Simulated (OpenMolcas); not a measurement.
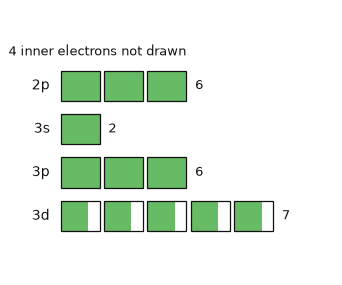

Fig. 1: The outer shells of the leading configuration of the lowest level: a box for each of the 2l + 1 orbitals, shaded by the share of the shell that is filled, with the electron count at the right.

# Multiconfigurational calculation: Co²⁺ (part 1 of 2)

Co²⁺, among 5 point charges of −2 e at 1.76 Å, square pyramid (C4v), axial distortion 1.19, whose field is part of the energies. Computed at this level: state-averaged CASSCF, active space 7 electrons in the shell 3d, basis ANO-RCC-VTZP, DKH2 scalar Hamiltonian, spin-orbit coupling by RASSI with atomic mean-field integrals (OpenMolcas).

## Input
```
&GATEWAY
Coord
1

Co 0.0 0.0 0.0
Basis=ANO-RCC-VTZP
Group=NoSym
NoMove
AngMom=0.0 0.0 0.0
AMFI
XField
5 Angstrom 0
1.760000 0.000000 0.000000 -2.000000
0.000000 1.760000 0.000000 -2.000000
-1.760000 0.000000 0.000000 -2.000000
0.000000 -1.760000 0.000000 -2.000000
0.000000 0.000000 2.094400 -2.000000
&SEWARD
&RASSCF
FileOrb=start.orb
Symmetry=1
Spin=4
nActEl=7 0 0
Inactive=9
Ras2=5
CIRoot=10 10 1
SDav=10
CIMx=300
Iter=120 100
PrWF=0.3
OrbListing=Nothing
MaxOrb=0
SupSym
1
15 10 11 12 13 14 27 28 29 30 31 32 33 34 35 36
>>> COPY $Project.JobIph JOB001
&RASSCF
FileOrb=start.orb
Symmetry=1
Spin=2
nActEl=7 0 0
Inactive=9
Ras2=5
CIRoot=40 40 1
SDav=40
CIMx=300
Iter=120 100
PrWF=0.3
OrbListing=Nothing
MaxOrb=0
SupSym
1
15 10 11 12 13 14 27 28 29 30 31 32 33 34 35 36
>>> COPY $Project.JobIph JOB002
&RASSI
NrOfJobIphs=2 10 40
1 2 3 4 5 6 7 8 9 10
1 2 3 4 5 6 7 8 9 10 11 12 13 14 15 16 17 18 19 20 21 22 23 24 25 26 27
28 29 30 31 32 33 34 35 36 37 38 39 40
IphNames
JOB001
JOB002
EJob
SpinOrbit
DIPRint=1.0
SOCoupling=1000.0
Subsets=2
Property=9
'ANGMOM' 1 'ANGMOM' 2 'ANGMOM' 3 'MLTPL  1' 1 'MLTPL  1' 2 'MLTPL  1' 3
'AMFI' 1 'AMFI' 2 'AMFI' 3
SOProperty=3
'ANGMOM' 1 'ANGMOM' 2 'ANGMOM' 3
```

The file start.orb holds starting orbitals from an earlier step. A driver script formed the levels outside the program, from RASSI's spin-orbit matrix and the active-space energies, averaged over the components of each term or state.

Run as:
```bash
OMP_NUM_THREADS=1 MOLCAS_MEM=1689 MOLCAS_PROJECT=a pymolcas a.inp > a.log  # once for each step of the input, in one work folder
```

## The program's output (extracts)
```
--- SEWARD ---
Basis set label: CO.ANO-RCC...6S5P3D2F1G.

      Electronic valence basis set:
      ------------------
      Associated Effective Charge  27.000000 au
      Associated Actual Charge     27.000000 au
      Nuclear Model: Point charge

      Shell  nPrim  nBasis  Cartesian Spherical Contaminant
         s      21       6        X
         p      15       5        X
         d      10       3                 X
         f       6       2                 X
         g       4       1                 X
                  Relativistic Douglas-Kroll-Hess integrals:
                    - DKH order of Hamiltonian: 2
                    - DKH order of Properties : 0
                  Atomic mean-field integrals
--- RASSCF ---
Wave function specifications:
      -----------------------------

      Number of closed shell electrons          18
      Number of electrons in active shells       7
      Max number of holes in RAS1 space          0
      Max nr of electrons in RAS3 space          0
      Number of inactive orbitals                9
      Number of active orbitals                  5
      Number of secondary orbitals              45
      Spin quantum number                      1.5
      State symmetry                             1
Orbital specifications:
      -----------------------

      Symmetry species                           1
                                                 a
      Frozen orbitals                            0
      Inactive orbitals                          9
      Active orbitals                            5
      RAS1 orbitals                              0
      RAS2 orbitals                              5
      RAS3 orbitals                              0
      Secondary orbitals                        45
      Deleted orbitals                           0
      Number of basis functions                 59
      Number of CSFs                            10
      Number of root(s) required                10
      Iter CI   SX   CI       RASSCF       Energy    max ROT     max BLB   max BLB  Level Ln srch  Step   QN
          iter iter root      energy       change     param      element    value   shift minimum  type update
 Nr of preliminary CI iterations:   1
      Total energies have been shifted. Add                -1000.00 au
        1   1   13    0  -396.76700341    0.00E+00  -9.73E-02   14  31 1  3.12E-01*  0.32   0.00    SX    NO
        2   1   14    0  -396.81039729   -4.34E-02*  6.29E-02    9  23 1  1.85E-01*  0.53   0.00    SX    NO
        3   1   12    0  -396.82953575   -1.91E-02* -3.64E-02    8  22 1 -1.08E-01*  0.35   0.00    SX    NO
        4   1   12    0  -396.83953993   -1.00E-02* -6.22E-02    9  23 1  6.34E-02*  0.43   0.00    SX    NO
        5   1   12    0  -396.84500952   -5.47E-03* -1.36E-02    9  23 1 -7.10E-02*  0.30   0.68    QN   YES
        6   1   12    0  -396.84961451   -4.60E-03*  3.80E-02   12  29 1  2.04E-02*  0.32   1.50    QN   YES
        7   1   11    0  -396.85123634   -1.62E-03*  1.38E-02   12  29 1  6.52E-03*  0.30   1.23    QN   YES
        8   1   12    0  -396.85155811   -3.22E-04* -4.00E-02   10  32 1  5.43E-03*  0.30   2.24    QN   YES
        9   1   11    0  -396.85208737   -5.29E-04* -4.47E-02   12  29 1 -8.22E-03*  0.28   1.38    QN   YES
       10   1   12    0  -396.85237690   -2.90E-04* -9.06E-03   12  29 1 -8.96E-03*  0.28   1.01    QN   YES
       11   1   11    0  -396.85254761   -1.71E-04*  5.15E-03   12  29 1 -5.75E-03*  0.28   1.58    LS   YES
       12   1   12    0  -396.85257342   -2.58E-05* -2.44E-03   12  29 1 -3.88E-03*  0.29   1.02    QN   YES
       13   1    9    0  -396.85258993   -1.65E-05*  1.57E-03   11  28 1  4.41E-04*  0.28   1.06    QN   YES
       14   1    9    0  -396.85259075   -8.23E-07* -3.89E-04   10  27 1  1.74E-04*  0.28   1.04    QN   YES
       15   1    7    0  -396.85259086   -1.05E-07* -4.03E-05   12  29 1  5.59E-05   0.28   1.12    QN   YES
       16   1    5    0  -396.85259086   -3.33E-09   7.17E-06   13  30 1 -8.02E-06   0.28   1.09    QN   YES
      Convergence after 16 iterations
       17   1    5    0  -396.85259086   -1.16E-10   7.17E-06   13  30 1 -2.65E-06   0.28   1.09    QN   YES
      Natural orbitals and occupation numbers for root  1
      sym 1:   1.022364   1.977636   1.000000   1.977636   1.022364
      Natural orbitals and occupation numbers for root  2
      sym 1:   1.344320   1.344320   1.655680   1.655680   1.000000
      Natural orbitals and occupation numbers for root  3
      sym 1:   1.344320   1.655680   1.655680   1.344320   1.000000
::    RASSCF root number  1 Total energy:  -1396.92352903
::    RASSCF root number  2 Total energy:  -1396.90365841
::    RASSCF root number  3 Total energy:  -1396.90365841
::    RASSCF root number  4 Total energy:  -1396.87323940
::    RASSCF root number  5 Total energy:  -1396.87323940
::    RASSCF root number  6 Total energy:  -1396.86681160
::    RASSCF root number  7 Total energy:  -1396.82957306
::    RASSCF root number  8 Total energy:  -1396.81555926
::    RASSCF root number  9 Total energy:  -1396.81555926
::    RASSCF root number 10 Total energy:  -1396.72108075
--- RASSCF ---
Wave function specifications:
      -----------------------------

      Number of closed shell electrons          18
      Number of electrons in active shells       7
      Max number of holes in RAS1 space          0
      Max nr of electrons in RAS3 space          0
      Number of inactive orbitals                9
      Number of active orbitals                  5
      Number of secondary orbitals              45
      Spin quantum number                      0.5
      State symmetry                             1
Orbital specifications:
      -----------------------

      Symmetry species                           1
                                                 a
      Frozen orbitals                            0
      Inactive orbitals                          9
      Active orbitals                            5
      RAS1 orbitals                              0
      RAS2 orbitals                              5
      RAS3 orbitals                              0
      Secondary orbitals                        45
      Deleted orbitals                           0
      Number of basis functions                 59
      Number of CSFs                            40
      Number of root(s) required                40
      Iter CI   SX   CI       RASSCF       Energy    max ROT     max BLB   max BLB  Level Ln srch  Step   QN
          iter iter root      energy       change     param      element    value   shift minimum  type update
 Nr of preliminary CI iterations:   1
      Total energies have been shifted. Add                -1000.00 au
        1   1   10    0  -396.73745618    0.00E+00  -1.95E-02   14  31 1 -1.65E-02*  0.28   0.00    SX    NO
        2   1   13    0  -396.73745670   -5.17E-07* -1.97E-02    7  23 1 -2.73E-02*  0.24   0.00    SX    NO
        3   1   13    0  -396.73695775    4.99E-04* -2.64E-02    7  23 1  3.18E-02*  0.29   0.00    SX    NO
        4   1   13    0  -396.73623537    7.22E-04* -3.79E-02    7  23 1 -4.32E-02*  0.22   0.00    SX    NO
        5   1   14    0  -396.73442164    1.81E-03*  2.81E-02    7  23 1  5.94E-02*  0.32   0.41    SX   YES
        6   1   13    0  -396.73755170   -3.13E-03* -7.72E-03    7  23 1 -2.40E-02*  0.24   0.74    QN   YES
        7   1   10    0  -396.73803632   -4.85E-04*  1.52E-03   11  28 1 -8.23E-04*  0.26   0.94    QN   YES
        8   1    9    0  -396.73804308   -6.76E-06* -1.05E-03   10  32 1 -2.97E-04*  0.26   1.34    QN   YES
        9   1    9    0  -396.73804418   -1.10E-06*  6.36E-04   10  32 1 -1.24E-04*  0.26   1.28    QN   YES
       10   1    8    0  -396.73804448   -3.01E-07*  6.10E-04   11  33 1  9.03E-05   0.26   1.96    LS   YES
       11   1    8    0  -396.73804458   -9.50E-08* -2.49E-04   12  29 1 -1.34E-04*  0.26   1.00    QN   YES
       12   1    8    0  -396.73804472   -1.41E-07* -2.77E-04   12  29 1 -1.06E-04*  0.26   2.11    LS   YES
       13   1    7    0  -396.73804477   -5.39E-08*  4.42E-05   12  29 1 -7.39E-05   0.26   1.00    QN   YES
       14   1    6    0  -396.73804478   -6.81E-09  -1.80E-05   12  29 1 -2.23E-05   0.26   1.43    QN   YES
      Convergence after 14 iterations
       15   1    6    0  -396.73804478   -8.80E-10  -1.80E-05   12  34 1 -2.58E-06   0.26   1.43    QN   YES
      Natural orbitals and occupation numbers for root  1
      sym 1:   0.220082   1.027017   1.956723   1.956723   1.839455
      Natural orbitals and occupation numbers for root  2
      sym 1:   0.175370   1.898640   1.941414   1.044892   1.939684
      Natural orbitals and occupation numbers for root  3
      sym 1:   0.175370   1.939684   1.044892   1.941414   1.898640
::    RASSCF root number  1 Total energy:  -1396.83944968
::    RASSCF root number  2 Total energy:  -1396.83144579
::    RASSCF root number  3 Total energy:  -1396.83144577
::    RASSCF root number  4 Total energy:  -1396.82920468
::    RASSCF root number  5 Total energy:  -1396.81494406
::    RASSCF root number  6 Total energy:  -1396.81494403
::    RASSCF root number  7 Total energy:  -1396.81366571
::    RASSCF root number  8 Total energy:  -1396.80537098
::    RASSCF root number  9 Total energy:  -1396.80537098
::    RASSCF root number 10 Total energy:  -1396.80384440
::    RASSCF root number 11 Total energy:  -1396.79753495
::    RASSCF root number 12 Total energy:  -1396.79421461
::    RASSCF root number 13 Total energy:  -1396.79233233
::    RASSCF root number 14 Total energy:  -1396.79233231
::    RASSCF root number 15 Total energy:  -1396.77995530
::    RASSCF root number 16 Total energy:  -1396.77876611
::    RASSCF root number 17 Total energy:  -1396.77606260
::    RASSCF root number 18 Total energy:  -1396.77380773
::    RASSCF root number 19 Total energy:  -1396.77380770
::    RASSCF root number 20 Total energy:  -1396.76310444
::    RASSCF root number 21 Total energy:  -1396.75340506
::    RASSCF root number 22 Total energy:  -1396.75340501
::    RASSCF root number 23 Total energy:  -1396.75185857
::    RASSCF root number 24 Total energy:  -1396.74524267
::    RASSCF root number 25 Total energy:  -1396.74524266
::    RASSCF root number 26 Total energy:  -1396.74455702
::    RASSCF root number 27 Total energy:  -1396.74221953
::    RASSCF root number 28 Total energy:  -1396.73888065
::    RASSCF root number 29 Total energy:  -1396.70291525
::    RASSCF root number 30 Total energy:  -1396.70291523
```

(Continued in part 2.) Outcome of the run: converged.

Cost: the OpenMolcas run behind this needed 15 s (wall time) on one thread of Arm Neoverse V1. The host was shared with other jobs, which can slow a run.
